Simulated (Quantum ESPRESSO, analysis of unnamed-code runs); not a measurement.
**Vibrations at H_i in LiBr (Fm-3m) from displaced atoms (Quantum ESPRESSO)**

Aim: the highest vibrational modes at H_i in LiBr (Fm-3m), charge 0, from forces under small displacements. Model: a cell of 54 host atoms with 1 H put in.

Program: Quantum ESPRESSO 7.5. Level of theory: Quantum ESPRESSO plane-wave DFT, PBE, GBRV 1.5 PBE potentials; relaxation and finite-displacement force constants of a defect supercell. Results are calculated unless marked as measured.

### Step 1. The structure

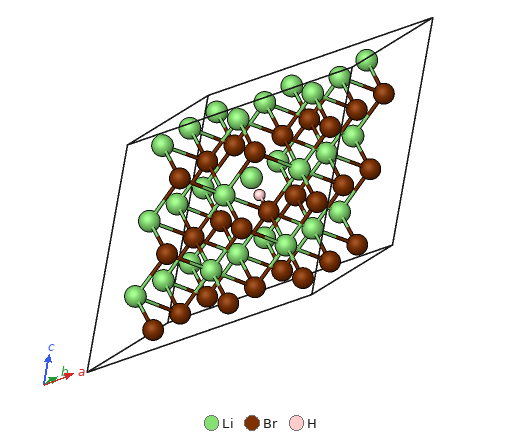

The starting structure, seen slightly off an axis (lithium green, bromine brown, hydrogen pink).

The cell holds 55 atoms: 27 Li, 27 Br and 1 H. Its edges and angles: a = 11.687 Å, b = 11.687 Å, c = 11.687 Å, α = 60.0°, β = 60.0°, γ = 60.0°. It derives from LiBr. Nearest the centre at fractional (0.417, 0.583, 0.583): H55 at 0.03 Å, Li35 at 1.38 Å, Br28 at 1.38 Å, Br34 at 3.05 Å, Br16 at 3.06 Å, Li47 at 3.07 Å, Li51 at 3.08 Å, Li29 at 3.08 Å.

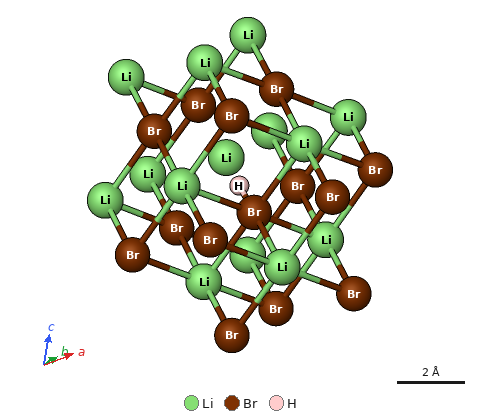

The atoms within 5 Å of the centre.

The host's cell was relaxed beforehand at this level; the supercell's shortest repeat is 11.7 Å, and it is sampled at the zone centre.

### Step 2. Relaxation

Harmonic modes want a structure without forces; the start is slightly displaced and has no symmetry.

pw.in reads:

```
&CONTROL
  calculation = 'relax'
  prefix = 'pwscf'
  outdir = './tmp'
  pseudo_dir = './pseudo'
  tprnfor = .true.
  disk_io = 'low'
  nstep = 90
  forc_conv_thr = 0.00047
  etot_conv_thr = 0.0001
/
&SYSTEM
  ibrav = 0
  nat = 55
  ntyp = 3
  ecutwfc = 45
  ecutrho = 360
  nbnd = 144
  occupations = 'smearing'
  smearing = 'fd'
  degauss = 0.00073499
  nspin = 2
  starting_magnetization(1) = 0.1667
  starting_magnetization(2) = 0.0714
  starting_magnetization(3) = 0.5
  tot_magnetization = 1
  nosym = .true.
/
&ELECTRONS
  conv_thr = 6d-08
  electron_maxstep = 100
  mixing_beta = 0.3
/
&IONS
  ion_dynamics = 'bfgs'
/
ATOMIC_SPECIES
Li     6.9400 li_pbe_v1.4.uspp.F.UPF
Br    79.9040 br_pbe_v1.4.uspp.F.UPF
H      1.0080 h_pbe_v1.4.uspp.F.UPF
CELL_PARAMETERS angstrom
   0.0000000000    8.2641210545    8.2641210545
   8.2641210545    0.0000000000    8.2641210545
   8.2641210545    8.2641210545    0.0000000000
ATOMIC_POSITIONS crystal
Li     0.0000212160   -0.0005187968    0.0005210296
Br     0.1661623249    0.1653710955    0.1663457468
Li     0.0007150172   -0.0016084089    0.3350509074
Br     0.1679982093    0.1659829007    0.4995575574
Li    -0.0009666492    0.0009135549    0.6659444465
Br     0.1644004243    0.1681023021    0.8331597254
Li    -0.0011163166    0.3311067626   -0.0012242912
Br     0.1659759480    0.5011830838    0.1650568748
Li    -0.0025959582    0.3313611838    0.3355899979
Br     0.1672143664    0.4996579646    0.4993642674
Li     0.0000670338    0.3314902139    0.6657324748
Br     0.1676306541    0.4975702765    0.8342949565
Li     0.0003024924    0.6653048957    0.0013027416
Br     0.1669261751    0.8331895936    0.1666076590
Li     0.0024140675    0.6667189657    0.3310574661
Br     0.1689589988    0.8312576377    0.4992675119
Li     0.0030893908    0.6649608344    0.6672081820
Br     0.1683460601    0.8327006748    0.8317891925
Li     0.3340640599   -0.0008514605    0.0005088068
Br     0.5000867722    0.1653535168    0.1691909210
Li     0.3328440093    0.0007203258    0.3329817194
Br     0.5003736304    0.1659369258    0.4985748937
Li     0.3323558522   -0.0014248211    0.6697228117
Br     0.4995000612    0.1635502140    0.8350074504
Li     0.3348061741    0.3341420691   -0.0016494238
Br     0.4987428852    0.5005881219    0.1673298646
Li     0.3345546065    0.3313351628    0.3348773804
Br     0.5004859854    0.4992948071    0.5001539902
Li     0.3324908623    0.3341548921    0.6654870222
Br     0.5020535737    0.4991318310    0.8333963691
Li     0.3336533811    0.6657297302    0.0008931140
Br     0.4995696969    0.8348225192    0.1670871691
Li     0.3332873840    0.6636483989    0.3340085330
Br     0.5007540951    0.8309458020    0.4986932565
Li     0.3344668301    0.6640235299    0.6696075716
Br     0.5012000921    0.8330280974    0.8325060648
Li     0.6672773838    0.0006643059   -0.0009844961
Br     0.8318515380    0.1680047420    0.1662722628
Li     0.6659134719    0.0012248222    0.3321725594
Br     0.8351690722    0.1651807761    0.4999286352
Li     0.6659415944    0.0005097865    0.6663189781
Br     0.8344488591    0.1662097224    0.8301642181
Li     0.6677821021    0.3290486018    0.0004212226
Br     0.8325862081    0.5021610525    0.1658791513
Li     0.6662867375    0.3359805612    0.3309237917
Br     0.8317166203    0.5011195345    0.5014972722
Li     0.6669237733    0.3350702441    0.6646395854
Br     0.8330596247    0.4988338162    0.8335141276
Li     0.6672161056    0.6683989029   -0.0028686059
Br     0.8343618763    0.8323289755    0.1673913440
Li     0.6664919541    0.6658245178    0.3329150876
Br     0.8327133512    0.8334089350    0.4999388447
Li     0.6686866513    0.6676489207    0.6631821961
Br     0.8332920093    0.8339869300    0.8314613980
H      0.4138810246    0.5857404926    0.5834798121
K_POINTS gamma
```

Run with:

```sh
OMP_NUM_THREADS=1 mpirun -n 4 pw.x -in pw.in > pw.out
```

The program printed:

```text
[shortened: banners, details of potentials and solvers, and blank lines are left out]
     gamma-point specific algorithms are used
     bravais-lattice index     =            0
     lattice parameter (alat)  =      22.0857  a.u.
     unit-cell volume          =    7617.5727 (a.u.)^3
     number of atoms/cell      =           55
     number of atomic types    =            3
     number of electrons       =       271.00 (up: 136.00, down: 135.00)
     number of Kohn-Sham states=          144
     kinetic-energy cutoff     =      45.0000  Ry
     charge density cutoff     =     360.0000  Ry
     scf convergence threshold =      6.0E-08
     mixing beta               =       0.3000
     number of iterations used =            8  plain     mixing
     energy convergence thresh.=      1.0E-04
     force convergence thresh. =      4.7E-04
     Exchange-correlation=  SLA  PW   PBX  PBC
                           (   1   4   3   4   0   0   0)
     nstep                     =           90
     crystal axes: (cart. coord. in units of alat)
               a(1) = (   0.000000   0.707107   0.707107 )
               a(2) = (   0.707107   0.000000   0.707107 )
               a(3) = (   0.707107   0.707107   0.000000 )
     PseudoPot. # 1 for Li read from file:
     li_pbe_v1.4.uspp.F.UPF
     Pseudo is Ultrasoft, Zval =  3.0
     PseudoPot. # 2 for Br read from file:
     br_pbe_v1.4.uspp.F.UPF
     Pseudo is Ultrasoft + core correction, Zval =  7.0
[...]
PseudoPot. # 3 for H  read from file:
     h_pbe_v1.4.uspp.F.UPF
     Pseudo is Ultrasoft, Zval =  1.0
     atomic species   valence    mass     pseudopotential
     Li                3.00     6.94000     Li( 1.00)
     Br                7.00    79.90400     Br( 1.00)
     H                 1.00     1.00800     H ( 1.00)
     Starting magnetic structure
     atomic species   magnetization
     Li              0.167
     Br              0.071
     H               0.500
     No symmetry found
     site n.     atom                  positions (alat units)
         1        Li     tau(   1) = (   0.0000016   0.0003834  -0.0003518  )
         2        Br     tau(   2) = (   0.2345592   0.2351187   0.2344295  )
         3        Li     tau(   3) = (   0.2357795   0.2374224  -0.0006317  )
         4        Br     tau(   4) = (   0.4706082   0.4720332   0.2361603  )
[...]
number of k points=     1  Fermi-Dirac smearing, width (Ry)=  0.0007
                       cart. coord. in units 2pi/alat
        k(    1) = (   0.0000000   0.0000000   0.0000000), wk =   1.0000000
     Dense  grid:   439384 G-vectors     FFT dimensions: ( 135, 135, 135)
     Smooth grid:   155190 G-vectors     FFT dimensions: (  96,  96,  96)
     Generating pointlists ...
     new r_m :   0.0480 (alat units)  1.0600 (a.u.) for type    1
     new r_m :   0.0495 (alat units)  1.0939 (a.u.) for type    2
     new r_m :   0.0480 (alat units)  1.0600 (a.u.) for type    3
     starting charge     258.8294, renormalised to     271.0000
     Self-consistent Calculation
     iteration #  1     ecut=    45.00 Ry     beta= 0.30
     total energy              =   -1662.28517373 Ry
     estimated scf accuracy    <       1.00531892 Ry
     total magnetization       =     1.00 Bohr mag/cell
     absolute magnetization    =     1.87 Bohr mag/cell
     iteration #  2     ecut=    45.00 Ry     beta= 0.30
     total energy              =   -1662.39488927 Ry
     estimated scf accuracy    <       0.46519765 Ry
     total magnetization       =     1.00 Bohr mag/cell
[...]
[... 547 further cycles ...]
[...]
iteration #  5     ecut=    45.00 Ry     beta= 0.30
     total energy              =   -1662.58705828 Ry
     estimated scf accuracy    <          2.1E-09 Ry
     total magnetization       =     1.00 Bohr mag/cell
     absolute magnetization    =     1.06 Bohr mag/cell
     iteration #  6     ecut=    45.00 Ry     beta= 0.30
     Magnetic moment per site  (integrated on atomic sphere of radius R)
     atom   1 (R=0.048)  charge=  1.8791  magn=  0.0000
     atom   2 (R=0.050)  charge=  0.9882  magn=  0.0001
     atom   3 (R=0.048)  charge=  1.8809  magn=  0.0010
     atom   4 (R=0.050)  charge=  0.9871  magn=  0.0000
[...]
End of self-consistent calculation
 ------ SPIN UP ------------
          k = 0.0000 0.0000 0.0000 ( 19391 PWs)   bands (ev):
   -42.4800 -42.4514 -42.4501 -42.4497 -42.4476 -42.4382 -42.4373 -42.4362
   -42.4345 -42.4306 -42.4301 -42.4301 -42.4295 -42.4295 -42.4292 -42.4277
   -42.4203 -42.4195 -42.4180 -42.4176 -42.4175 -42.4086 -42.3688 -42.3647
   -42.2986 -42.2934 -42.1981 -11.4244 -11.1389 -11.1243 -11.0989 -11.0617
[...]
------ SPIN DOWN ----------
          k = 0.0000 0.0000 0.0000 ( 19391 PWs)   bands (ev):
   -42.4792 -42.4516 -42.4501 -42.4498 -42.4476 -42.4384 -42.4373 -42.4363
   -42.4345 -42.4305 -42.4302 -42.4300 -42.4296 -42.4295 -42.4291 -42.4276
   -42.4202 -42.4194 -42.4178 -42.4174 -42.4171 -42.4078 -42.3670 -42.3628
   -42.2924 -42.2868 -42.1778 -11.4106 -11.1045 -11.0863 -11.0796 -11.0610
[...]
the spin up/dw Fermi energies are     4.8148    4.8148 ev
!    total energy              =   -1662.58705828 Ry
     estimated scf accuracy    <          5.6E-10 Ry
     smearing contrib. (-TS)   =      -0.00000000 Ry
     internal energy E=F+TS    =   -1662.58705828 Ry
     The total energy is F=E-TS. E is the sum of the following terms:
     one-electron contribution =    -232.98488635 Ry
     hartree contribution      =     180.73491534 Ry
     xc contribution           =    -800.52395568 Ry
     ewald contribution        =    -809.81313160 Ry
     total magnetization       =     1.00 Bohr mag/cell
     absolute magnetization    =     1.06 Bohr mag/cell
     convergence has been achieved in   6 iterations
     Forces acting on atoms (cartesian axes, Ry/au):
     atom    1 type  1   force =     0.00011368    0.00002437   -0.00002611
     atom    2 type  2   force =     0.00007208    0.00005972    0.00007378
     atom    3 type  1   force =    -0.00004497    0.00030712   -0.00001894
     atom    4 type  2   force =     0.00001777   -0.00000749   -0.00000107
[...]
Total force =     0.001200     Total SCF correction =     0.000060
     Energy error            =      5.2E-06 Ry
     Gradient error          =      5.0E-04 Ry/Bohr
     number of scf cycles    =  72
     number of bfgs steps    =  71
     energy             old  =   -1662.5870530560 Ry
     energy             new  =   -1662.5870582815 Ry
     CASE: energy            _new < energy            _old
     new trust radius        =       0.0075567950 bohr
     new conv_thr            =       0.0000000006 Ry
ATOMIC_POSITIONS (crystal)
Li               0.0019812345       -0.0023398180        0.0011528505
Br               0.1683400429        0.1693250613        0.1624063790
Li              -0.0063634913        0.0059008899        0.3282143373
Br               0.1683959319        0.1674389091        0.4999165888
[...]
Generating pointlists ...
     Self-consistent Calculation
     iteration #  1     ecut=    45.00 Ry     beta= 0.30
     total energy              =   -1662.58706463 Ry
     estimated scf accuracy    <       0.00000308 Ry
     total magnetization       =     1.00 Bohr mag/cell
     absolute magnetization    =     1.06 Bohr mag/cell
     iteration #  2     ecut=    45.00 Ry     beta= 0.30
     total energy              =   -1662.58706488 Ry
     estimated scf accuracy    <       0.00000066 Ry
     total magnetization       =     1.00 Bohr mag/cell
[...]
iteration #  6     ecut=    45.00 Ry     beta= 0.30
     total energy              =   -1662.58706514 Ry
     estimated scf accuracy    <          8.1E-10 Ry
     total magnetization       =     1.00 Bohr mag/cell
     absolute magnetization    =     1.06 Bohr mag/cell
     iteration #  7     ecut=    45.00 Ry     beta= 0.30
     Magnetic moment per site  (integrated on atomic sphere of radius R)
     atom   1 (R=0.048)  charge=  1.8792  magn= -0.0000
     atom   2 (R=0.050)  charge=  0.9882  magn=  0.0001
     atom   3 (R=0.048)  charge=  1.8809  magn=  0.0010
     atom   4 (R=0.050)  charge=  0.9871  magn=  0.0000
[...]
End of self-consistent calculation
 ------ SPIN UP ------------
          k = 0.0000 0.0000 0.0000 ( 19391 PWs)   bands (ev):
   -42.4799 -42.4523 -42.4488 -42.4483 -42.4464 -42.4389 -42.4381 -42.4358
   -42.4342 -42.4306 -42.4305 -42.4304 -42.4301 -42.4297 -42.4290 -42.4276
   -42.4212 -42.4194 -42.4180 -42.4178 -42.4172 -42.4074 -42.3681 -42.3647
   -42.2981 -42.2943 -42.2014 -11.4245 -11.1406 -11.1241 -11.0976 -11.0615
[...]
------ SPIN DOWN ----------
          k = 0.0000 0.0000 0.0000 ( 19391 PWs)   bands (ev):
   -42.4790 -42.4524 -42.4489 -42.4483 -42.4464 -42.4391 -42.4381 -42.4359
   -42.4342 -42.4306 -42.4305 -42.4303 -42.4301 -42.4297 -42.4289 -42.4275
   -42.4211 -42.4193 -42.4176 -42.4176 -42.4170 -42.4067 -42.3663 -42.3627
   -42.2919 -42.2877 -42.1811 -11.4104 -11.1040 -11.0859 -11.0789 -11.0608
[...]
the spin up/dw Fermi energies are     4.8147    4.8147 ev
!    total energy              =   -1662.58706514 Ry
     estimated scf accuracy    <          1.7E-10 Ry
     smearing contrib. (-TS)   =      -0.00000000 Ry
     internal energy E=F+TS    =   -1662.58706514 Ry
     The total energy is F=E-TS. E is the sum of the following terms:
     one-electron contribution =    -232.97831549 Ry
     hartree contribution      =     180.73163034 Ry
     xc contribution           =    -800.52377353 Ry
     ewald contribution        =    -809.81660646 Ry
     total magnetization       =     1.00 Bohr mag/cell
     absolute magnetization    =     1.06 Bohr mag/cell
     convergence has been achieved in   7 iterations
     Forces acting on atoms (cartesian axes, Ry/au):
     atom    1 type  1   force =     0.00011153    0.00001260   -0.00002799
     atom    2 type  2   force =     0.00006490    0.00009816    0.00006198
     atom    3 type  1   force =    -0.00004875    0.00020186   -0.00002257
     atom    4 type  2   force =     0.00001602   -0.00005228    0.00005012
[...]
Total force =     0.001174     Total SCF correction =     0.000028
     Energy error            =      6.9E-06 Ry
     Gradient error          =      4.6E-04 Ry/Bohr
     bfgs converged in  73 scf cycles and  72 bfgs steps
     (criteria: energy <  1.0E-04 Ry, force <  4.7E-04 Ry/Bohr)
     End of BFGS Geometry Optimization
     Final energy             =   -1662.5870651448 Ry
Begin final coordinates
ATOMIC_POSITIONS (crystal)
Li               0.0019812345       -0.0023398180        0.0011528505
Br               0.1683400429        0.1693250613        0.1624063790
Li              -0.0063634913        0.0059008899        0.3282143373
Br               0.1683959319        0.1674389091        0.4999165888
[...]
End final coordinates
   JOB DONE.
```

Elapsed: 80 min, on 4 MPI ranks of Arm Neoverse V1, shared host; peak memory 2.6 GiB; 5.3 h of CPU time.

Step by step (22 of 73):

| step | energy less that of the first step (eV) |
| --- | --- |
| 0 | 0.0000 |
| 3 | -1.7115 |
| 7 | -1.8437 |
| 10 | -1.8654 |
| 14 | -1.8810 |
| 17 | -1.8868 |
| 21 | -1.8894 |
| 24 | -1.8904 |
| 27 | -1.8913 |
| 31 | -1.8926 |
| 34 | -1.8941 |
| 38 | -1.8994 |
| 41 | -1.9104 |
| 45 | -1.9229 |
| 48 | -1.9336 |
| 51 | -1.9400 |
| 55 | -1.9462 |
| 58 | -1.9476 |
| 62 | -1.9494 |
| 65 | -1.9502 |
| 69 | -1.9508 |
| 72 | -1.9510 |

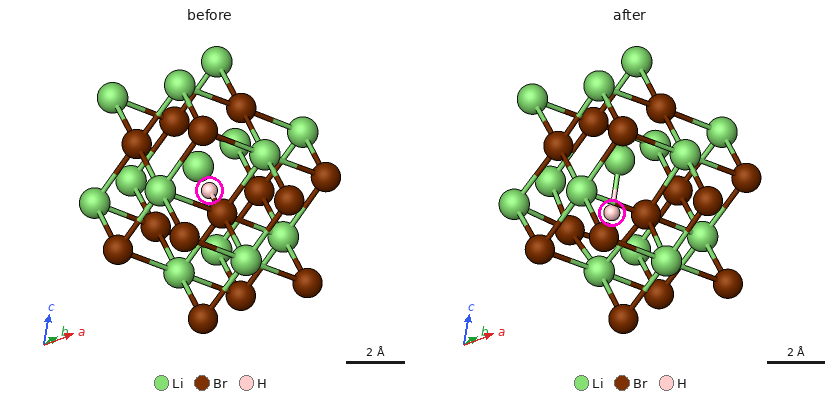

Before and after: the atoms that start within 5 Å of the centre. H55, which moves most, is ringed if it is among them.

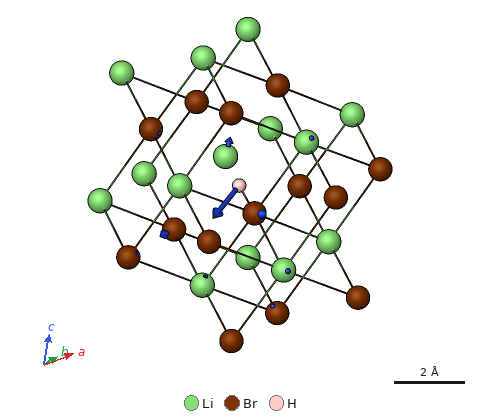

Displacements in the relaxation near the centre, exaggerated; the longest in the cell stands for 1.15 Å.

The atoms that moved most (Å):

| atom | dx | dy | dz | length |
| --- | --- | --- | --- | --- |
| H55 | 0.210 | -1.127 | 0.095 | 1.150 |
| Br16 | 0.159 | -0.264 | -0.015 | 0.309 |
| Br28 | -0.249 | 0.165 | -0.011 | 0.299 |
| Li35 | 0.180 | 0.209 | 0.006 | 0.276 |
| Li45 | -0.102 | 0.056 | -0.025 | 0.119 |
| Li3 | 0.006 | -0.115 | 0.004 | 0.115 |
| Li47 | -0.054 | 0.081 | -0.020 | 0.099 |
| Br32 | 0.003 | 0.047 | -0.082 | 0.094 |

From the first step to the last the energy fell by 1.951 eV, and the largest move was 1.15 Å (H55).

(Continued in part 2 of 2.)

[Logs are printed without paths, hosts, clocks, repeated set-up lines and the standing remarks that a program may print on its own settings, such as how far it seeks lower states.]

[Hosts, paths, dates, database ids (printed as entryN), source tags and the programs' standing remarks are cut or masked in the printed files.]
